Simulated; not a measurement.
**Geometry relaxation, with input and output: Ir4O (part 1 of 2)**

- system: Ir4O (slab, 5 atoms in the cell)
- method: DFT PBE, scalar-relativistic, plane waves, PAW, PAW set soft_1, no spin polarisation

The structure derives from an entry of the Crystallography Open Database. The input holds or restrains some coordinates. Forces given for the steps count only the free coordinates. Figures and captions count atoms from 1; the log counts them from 0 in places.

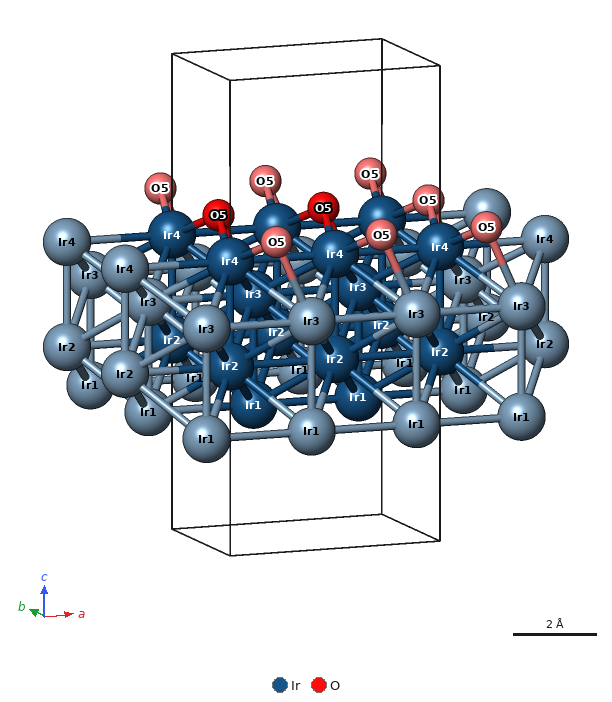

The starting structure (ball-and-stick view of the 2 × 1 repeat of the cell, with the vacuum cut short, seen slightly off an axis; neighbours outside the cell are drawn fainter; atoms are numbered from 1 in the order of the input). An atom can appear more than once, as a periodic image.

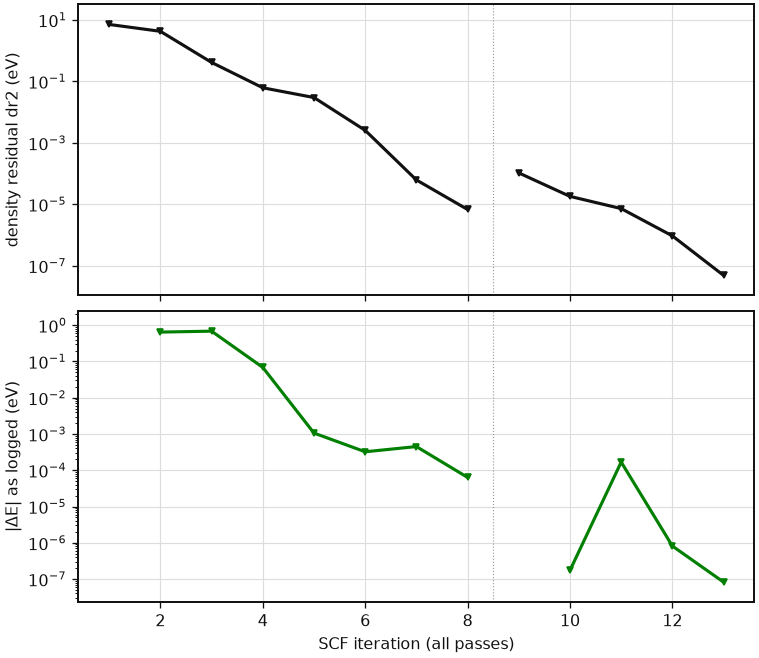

Convergence of the self-consistent field: density residual dr2 and size of the energy change against the SCF iteration. The dotted lines part the SCF passes of the relaxation: geometry steps, rejected trials and re-solves on a re-selected basis. The passes take 8 and 5 iterations.

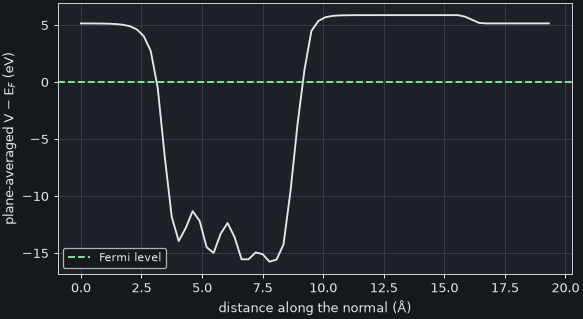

Plane average of the electrostatic potential energy of an electron across the cell, from the Fermi level. The vacuum level lies 5.88 eV above the Fermi level on the upper side and 5.15 eV on the lower.

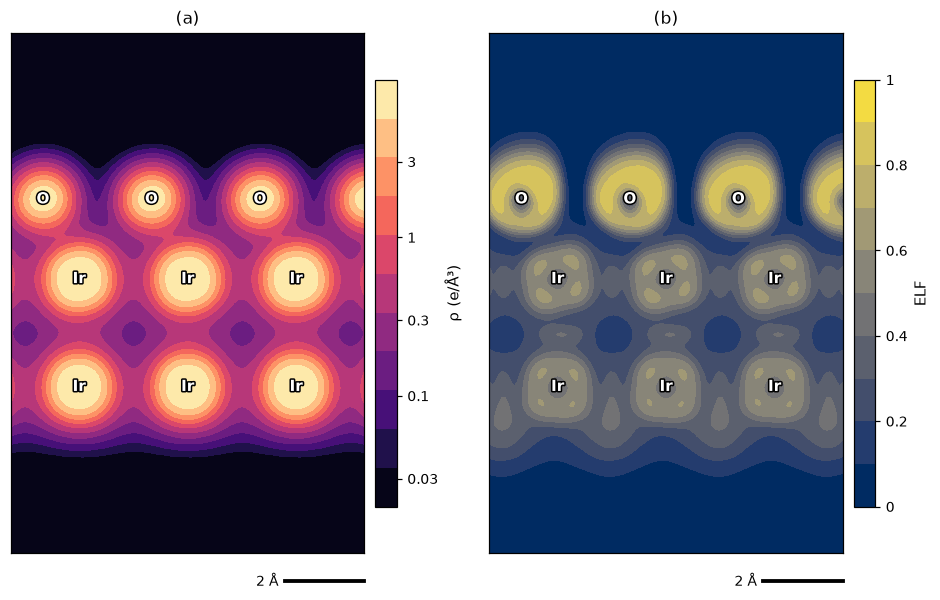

(a) valence electron density; (b) ELF on the (010) plane of the calculation cell, a cut from vacuum to vacuum. The section cuts through Ir and O sites. Ir–O (2.21 Å): the density is about 0.63 e/Å³ at the midpoint; the ELF peaks at about 0.75 in the valence shell of O, 0.6 Å from its nucleus, and drops to about 0.20 between the two atoms (no shared pair; the contact is polar). Ir–Ir (2.72 Å): ρ at the midpoint is about 0.44 e/Å³; the ELF is about 0.40 at the midpoint; no shared electron pair. The density dies away to nearly zero in the vacuum. The strong features right at Ir lie inside the PAW spheres (semicore, d or f shells) and say nothing about bonding. Core electrons are frozen (PAW), so the fields are smoothed inside the atomic spheres.

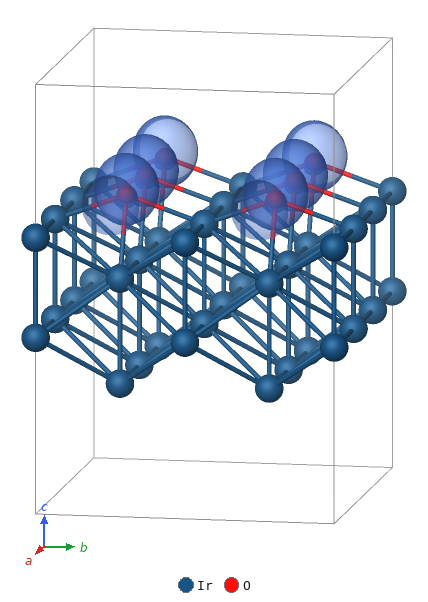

Isosurface of the ELF at 0.6 (blue), seen slightly off an axis. Core shells and regions of very low density are left out. Sticks mark near contacts. Along the contacts the grid gives the following. Ir–O (2.13 Å): the ELF peaks at about 0.80 in the valence shell of O, 0.6 Å from its nucleus, and drops to about 0.20 between the two atoms; no shared pair; the contact is polar. Ir–Ir (2.59 Å): the ELF is about 0.35 at the midpoint (no localised pair between them).

The input that produced these results follows, with the program's output.

The input
```yaml
crystal:
  lattice:
    - [2.7367600872, 0.0, 0.0]
    - [0.0, 3.8703632323, 0.0]
    - [0.0, 0.0, 19.459943373]
  atoms:
    - { symbol: Ir, position: [0.5, 0.5, 0.205550444] }
    - { symbol: Ir, position: [0.0, 0.0, 0.2758682254] }
    - { symbol: Ir, position: [0.5, 0.5, 0.3454282605] }
    - { symbol: Ir, position: [0.0, 0.0, 0.4090424736] }
    - { symbol: O, position: [0.1666666667, 0.5, 0.4489222548] }
basis:
  ecutwfc: 420
kpoints:
  mp_grid: { grid: [10, 7, 1] }
hamiltonian:
  xc: pbe
  pseudopotentials: { kind: paw, paw: { folder: soft_1 } }
scf:
  occupations: { method: gaussian, width: 0.1 }
output:
  forces: true
  eigenvalues: true
  write_density: true
  write_potential: true
  elf: true
  volumetric_format: npy
relax:
  adjacent_minimum: "off"
  f_tol: 0.025
  max_steps: 16
  constraints: [{ sites: [0, 1, 2, 3] }, { sites: [4], fix: xy }]
efield:
  axis: 3
  dipole_correction: true
  ramp_width: 0.04
```

Launch command:
```bash
dft run input.yaml --threads 2 --pin off --max-ram 6144MiB --backend cpu --events-out ev --progress --plain --runs-dir out
```

Log
```
Engine: dft, aarch64-unknown-linux-gnu
Pseudopotentials: kind: paw
Pseudopotential: Ir, paw, valence charge 17, recommended cutoff 420 eV (normal), [file]
Pseudopotential: O, paw, valence charge 6, recommended cutoff 420 eV (normal), [file]
Functional definition: PBE
  parameter kappa = 0.804
  parameter beta = 0.06672455060314922
  exchange = pbe_x(kappa = kappa, mu = beta*pi^2/3)
  correlation = pbe_c(beta = beta)
Crystal: 5 atoms, lattice volume = 206.125 Å³
Basis set: ecut = 420 eV, 4053 PW (Γ), exchange–correlation on 40×54×270 points (8 copies of the dense FFT grid, shifted against one another)
Bands: 45, of which v1, the nominal top of the filled ones, is band 37 counted from 1 (36 counted from 0)
Symmetry: 2 space group operations
Space group: Pm (ITA 6), of the structure as read, at distance tolerance 5.9e-5 Å
k-points: 24 of 70 (time reversal used)
Non-local potential: Ir, projectors of the file, l = 0: 3, l = 1: 2, l = 2: 2, l = 3: 1
Non-local potential: O, projectors of the file, l = 0: 2, l = 1: 2, l = 2: 1
PAW form: soft (Blöchl's): semilocal exchange-correlation on the pseudo side does not see the compensation charge
PAW one-centre angular grid: Ir, 590 points (default); XC on 64 Gauss nodes
PAW one-centre angular grid: O, 110 points (default); XC on 64 Gauss nodes
Initial density: superposition of atomic densities (neutral atoms: chi_scale 0, normalization atom)
Initial wavefunctions: pseudopotential atomic-orbital guess
Functional: x = pbe(κ = 0.804, μ = 0.2195149727645171), c = pbe(β = 0.06672455060314922)
SCF iter   1: F=—  HF=-48310.346260 eV  |F-HF|=—  |Δ(HF+E_count)|=         —  Δρ=5.45e-2  dr2=7.12e0  ethr=3.10e-3  p=0.000 e·Å  D=3.48e-7 V/Å  ΔV_dip=-0.00 eV  dr2_dipole=1.27e-1  V_vac-E_F(+/−)=6.48/6.48 eV  ⟨swp⟩=8.7  Hψ=5086  notcnv=0
efield: sawtooth ramp at fractional position 0.8072 (placed from the atoms, in the widest stretch of the axis that holds none; the zero of the levels goes with the place), width 0.0400; the density the first Hamiltonian is built on has a dipole p = 0.000 e·Å; the dipole correction subtracts the counter field D = 3.48e-7 V/Å, which shifts the + side's vacuum level by -0.00 eV against the − side's; the planar-averaged density in the ramp window peaks in size at 6.1e-7 e/Å³
preconditioner: auto → LDOS  [metal: Δε(μ)=0.012 eV  Ē_g=7.090 eV  σ=0.100 eV  W_gap=0.07  n_scr=38 (ndim 8)  ℏωp=16.8 eV  f_vac=0.605  D(μ)=7.96/eV (n_scr^D=60)  β→1.0]
SCF iter   2: F=—  HF=-48309.701278 eV  |F-HF|=—  |Δ(HF+E_count)|=   6.45e-1  Δρ=3.69e-2  dr2=4.26e0  ethr=3.10e-3  p=-0.048 e·Å  D=-4.24e-2 V/Å  ΔV_dip=0.83 eV  dr2_dipole=5.68e-1  V_vac-E_F(+/−)=5.70/4.88 eV  ⟨swp⟩=3.0  Hψ=2775  notcnv=0  defer=48
SCF iter   3: F=—  HF=-48309.017146 eV  |F-HF|=—  |Δ(HF+E_count)|=   6.84e-1  Δρ=1.18e-2  dr2=4.14e-1  ethr=3.10e-3  p=-0.024 e·Å  D=-2.07e-2 V/Å  ΔV_dip=0.40 eV  dr2_dipole=1.05e-2  V_vac-E_F(+/−)=5.94/5.53 eV  ⟨swp⟩=3.7  Hψ=2283  notcnv=0  defer=48
SCF iter   4: F=—  HF=-48308.948561 eV  |F-HF|=—  |Δ(HF+E_count)|=   6.86e-2  Δρ=3.08e-3  dr2=6.19e-2  ethr=5.59e-4  p=-0.041 e·Å  D=-3.56e-2 V/Å  ΔV_dip=0.69 eV  dr2_dipole=1.25e-2  V_vac-E_F(+/−)=5.92/5.23 eV  ⟨swp⟩=2.5  Hψ=1819  notcnv=0  defer=48
SCF iter   5: F=—  HF=-48308.947502 eV  |F-HF|=—  |Δ(HF+E_count)|=   1.06e-3  Δρ=1.69e-3  dr2=2.98e-2  ethr=8.37e-5  p=-0.043 e·Å  D=-3.74e-2 V/Å  ΔV_dip=0.73 eV  dr2_dipole=8.62e-3  V_vac-E_F(+/−)=5.89/5.17 eV  ⟨swp⟩=1.8  Hψ=1247  notcnv=0  defer=48
SCF iter   6: F=—  HF=-48308.947179 eV  |F-HF|=—  |Δ(HF+E_count)|=   3.23e-4  Δρ=6.48e-4  dr2=2.55e-3  ethr=4.02e-5  p=-0.044 e·Å  D=-3.82e-2 V/Å  ΔV_dip=0.74 eV  dr2_dipole=6.53e-4  V_vac-E_F(+/−)=5.89/5.15 eV  ⟨swp⟩=1.2  Hψ=1081  notcnv=0  defer=48
SCF iter   7: F=—  HF=-48308.946729 eV  |F-HF|=—  |Δ(HF+E_count)|=   4.50e-4  Δρ=1.32e-4  dr2=6.20e-5  ethr=3.45e-6  p=-0.043 e·Å  D=-3.80e-2 V/Å  ΔV_dip=0.74 eV  dr2_dipole=1.52e-5  V_vac-E_F(+/−)=5.89/5.15 eV  ⟨swp⟩=2.1  Hψ=1493  notcnv=0  defer=48
SCF iter   8: F=-48308.946796 eV  HF=-48308.946793 eV  |F-HF|=3.75e-6  |Δ(HF+E_count)|=   6.35e-5  Δρ=4.71e-5  dr2=6.78e-6  ethr=2.11e-8  p=-0.043 e·Å  D=-3.79e-2 V/Å  ΔV_dip=0.74 eV  dr2_dipole=1.93e-11  V_vac-E_F(+/−)=5.89/5.15 eV  ⟨swp⟩=23.8  Hψ=12745  notcnv=0
SCF 1 converged in 8 iterations: F = -48308.946796 eV  dr2 = 6.78e-6
  Residual-converged pass: ⟨swp⟩=1.0  Hψ=1177  notcnv=0  max |occ|·‖R‖ = 7.1e-9 eV (tolerance 1.0e-8 eV)  dr2=6.78e-6  dr2_onsite=1.76e-7  max |Δocc| = 4.7e-10
  greatest PAW one-centre occupation: 1.000 electrons in one spin orbital (limit 2), on the Ir atom at site 1 (counted from 0), in its partial waves of l = 0
relax step   1: F+E_penalty+E_count = -48308.94679631 eV  Δ(F+E_penalty+E_count) = +0.000e0 eV  max|allowed force component| = 3.860e-2 eV/Å  Δτ_max = 0.0000 Å  (8 SCF iters, dr2 threshold 1.56e-5 eV, accepted)
Initial density: handed on by an earlier stage of this run
Initial wavefunctions: those handed on with the density
iter 1 solved again at ethr=1.45e-7 eV; its pass at ethr=3.10e-3 eV (dr2=1.07e-4 eV) is discarded
```

Cost: a run of the PBE relaxation behind this (5 atoms in its input) took 22 s of wall time on 2 threads of Arm Neoverse V2, with a peak memory of 0.51 GiB. The host was shared, and the program was a development build.
